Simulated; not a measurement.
Run report: HF, geometry relaxation

- system: HF
- method: RKS PBE0-D4/def2-TZVP

Figures and captions count atoms from 1; the log counts them from 0 in places.

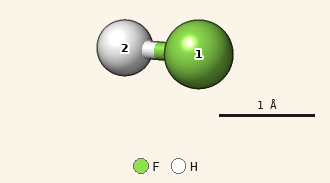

*The structure as given in the input (ball-and-stick view, seen at a tilt; atoms are numbered from 1 in the order of the input).*

Bond lengths as drawn: F–H 0.94 Å.

Results in brief

| quantity | value |
| --- | --- |
| outcome | converged |
| total energy | −2731.8032 eV |
| mean-field energy | −2731.8017 eV |
| dispersion energy | −0.0015 eV |
| SCF solution under orbital rotations | stable |
| largest force (length of the vector) at the end | under 0.001 eV/Å |
| dipole moment | 1.93 D |
| hardware | 4 threads of Arm Neoverse V1, 23 GiB of memory available, shared host |
| wall time | 1 s (CPU time 1.7 s) |
| peak memory | 0.54 GiB |

The input
```yaml
crystal:
  periodic: [false, false, false]
  atoms:
    - {symbol: F, position_ang: [-2.036345, 1.342175, -0.145942]}
    - {symbol: H, position_ang: [-1.126840, 1.128754, -0.204667]}
basis:
  gaussian: {orbitals: def2-TZVP}
hamiltonian: {xc: pbe0, dispersion: d4}
relax: {f_tol: 0.005, max_steps: 200}
```

Launched with:
```bash
dft run in.yaml --threads 4 --pin off --events-out ev --progress --plain --max-ram 9574MiB
```

Log
```
Functional definition: PBE0
  name "PBE0"
  cite "Adamo & Barone, J. Chem. Phys. 110, 6158 (1999) doi:10.1063/1.478522"
  cite "Perdew, Burke & Ernzerhof, Phys. Rev. Lett. 77, 3865 (1996) doi:10.1103/PhysRevLett.77.3865"
  parent pbe
  parameter a = 0.25
  parameter kappa = 0.804
  parameter beta = 0.06672455060314922
  exchange = (1 - a)*pbe_x(kappa = kappa, mu = beta*pi^2/3) + a*exact_x
  correlation = pbe_c(beta = beta)
200 factors; their error is unknown
mean field evaluation 1: about -2730.4129 eV, gradient 3.1e1 eV
mean field evaluation 2: about -2729.0958 eV, gradient 4.6e1 eV
mean field evaluation 4: about -2731.7815 eV, gradient 1.3e-1 eV
mean field evaluation 8: about -2731.7942 eV, gradient 1.1e-2 eV
mean field -2731.79421671 eV, -100.3915857876 hartree, gradient 6.9e-6 eV, S^2 0.000000; 0 other end points of the search recorded, 0 dependent functions left out
the calculation of the forces begins
reference -2731.79422538 eV, -100.3915861062 hartree; 5, 5 occupied and 32, 32 virtual orbitals, 200 factors
relax step   1: F+E_penalty+E_count = -2731.79573525 eV  Δ(F+E_penalty+E_count) = +0.000e0 eV  max|allowed force component| = 8.909e-1 eV/Å  Δτ_max = 0.0000 Å  (21 SCF iters, accepted)
these checks for a lower state are left out or cut short: starts, cluster_reference, orbital_swaps, neighbouring_geometries, increment
200 factors; their error is unknown
mean field evaluation 16: about -2731.7887 eV, gradient 1.7e-3 eV
mean field -2731.80135811 eV, -100.3918482291 hartree, gradient 2.4e-5 eV, S^2 0.000000; 0 other end points of the search recorded, 0 dependent functions left out
the calculation of the forces begins
reference -2731.80136660 eV, -100.3918485410 hartree; 5, 5 occupied and 32, 32 virtual orbitals, 200 factors
relax step   2: F+E_penalty+E_count = -2731.80287251 eV  Δ(F+E_penalty+E_count) = -7.137e-3 eV  max|allowed force component| = 1.960e-1 eV/Å  Δτ_max = 0.0063 Å  (25 SCF iters, accepted)
these checks for a lower state are left out or cut short: starts, cluster_reference, orbital_swaps, neighbouring_geometries, increment
200 factors; their error is unknown
mean field -2731.80169940 eV, -100.3918607714 hartree, gradient 2.5e-5 eV, S^2 0.000000; 0 other end points of the search recorded, 0 dependent functions left out
the calculation of the forces begins
reference -2731.80170784 eV, -100.3918610814 hartree; 5, 5 occupied and 32, 32 virtual orbitals, 200 factors
relax step   3: F+E_penalty+E_count = -2731.80321265 eV  Δ(F+E_penalty+E_count) = -3.401e-4 eV  max|allowed force component| = 8.362e-3 eV/Å  Δτ_max = 0.0018 Å  (25 SCF iters, accepted)
these checks for a lower state are left out or cut short: starts, cluster_reference, orbital_swaps, neighbouring_geometries, increment
200 factors; their error is unknown
mean field evaluation 32: about -2731.7890 eV, gradient 2.0e-5 eV
mean field -2731.80169962 eV, -100.3918607792 hartree, gradient 2.5e-5 eV, S^2 0.000000; 0 other end points of the search recorded, 0 dependent functions left out
the calculation of the forces begins
reference -2731.80170805 eV, -100.3918610893 hartree; 5, 5 occupied and 32, 32 virtual orbitals, 200 factors
relax step   4: F+E_penalty+E_count = -2731.80321294 eV  Δ(F+E_penalty+E_count) = -2.915e-7 eV  max|allowed force component| = 6.038e-3 eV/Å  Δτ_max = 0.0001 Å  (25 SCF iters, accepted)
these checks for a lower state are left out or cut short: starts, cluster_reference, orbital_swaps, neighbouring_geometries, increment
200 factors; their error is unknown
mean field -2731.80169997 eV, -100.3918607921 hartree, gradient 2.5e-5 eV, S^2 0.000000; 0 other end points of the search recorded, 0 dependent functions left out
the calculation of the forces begins
reference -2731.80170840 eV, -100.3918611022 hartree; 5, 5 occupied and 32, 32 virtual orbitals, 200 factors
relax step   5: F+E_penalty+E_count = -2731.80321326 eV  Δ(F+E_penalty+E_count) = -3.182e-7 eV  max|allowed force component| = 1.212e-6 eV/Å  Δτ_max = 0.0001 Å  (25 SCF iters, accepted)
200 factors; their error is unknown
mean field evaluation 64: about -2731.8017 eV, gradient 1.7e-4 eV
```

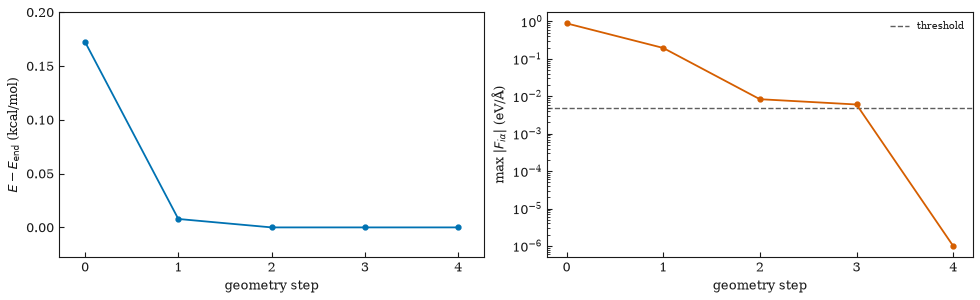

*Progress of the relaxation, step by step (the first geometry is step 0 here and step 1 in the log).*

The energy falls by 0.17 kcal/mol in 4 geometry steps. Largest force component: 0.89 eV/Å at the start, under 0.0001 eV/Å at the end. The largest moves after the best rigid fit, 0.008 Å, are those of F1 and H2. Largest moves by element: F 0.008 Å, H 0.008 Å. Among the contacts that change: F1–H2 0.936 → 0.920 Å. (Atoms are counted from 1 in the order of the input.)

```
mean field -2731.80169997 eV, -100.3918607921 hartree, gradient 2.5e-5 eV, S^2 0.000000; 1 other end points of the search recorded, 0 dependent functions left out
the calculation of the forces begins
reference -2731.80170840 eV, -100.3918611022 hartree; 5, 5 occupied and 32, 32 virtual orbitals, 200 factors
Total energy: -2731.80322170 eV, -100.3919167147 hartree
Atom 0 at    -2.028572     1.340351    -0.146444 Å, force     0.000001    -0.000000    -0.000000 eV/Å
Atom 1 at    -1.134613     1.130578    -0.204165 Å, force    -0.000001     0.000000     0.000000 eV/Å
Dipole moment:     0.389456    -0.091388    -0.025146 e Å
```

Trajectory as extended XYZ (Å, eV, eV/Å), 5 frames, from step=1 to step=5
```
2
Properties=species:S:1:pos:R:3:forces:R:3 step=1 energy=-2731.79574
F    -2.0363    1.3422   -0.1459    0.8909  -0.2091  -0.0575
H    -1.1268    1.1288   -0.2047   -0.8909   0.2091   0.0575
2
Properties=species:S:1:pos:R:3:forces:R:3 step=2 energy=-2731.80287
F    -2.0302    1.3407   -0.1463    0.1960  -0.0460  -0.0127
H    -1.1330    1.1302   -0.2043   -0.1960   0.0460   0.0127
2
Properties=species:S:1:pos:R:3:forces:R:3 step=3 energy=-2731.80321
F    -2.0285    1.3403   -0.1464   -0.0084   0.0020   0.0005
H    -1.1347    1.1306   -0.2042    0.0084  -0.0020  -0.0005
2
Properties=species:S:1:pos:R:3:forces:R:3 step=4 energy=-2731.80321
F    -2.0286    1.3404   -0.1464    0.0060  -0.0014  -0.0004
H    -1.1346    1.1306   -0.2042   -0.0060   0.0014   0.0004
2
Properties=species:S:1:pos:R:3:forces:R:3 step=5 energy=-2731.80321
F    -2.0286    1.3404   -0.1464    0.0000   0.0000   0.0000
H    -1.1346    1.1306   -0.2042    0.0000   0.0000   0.0000
```
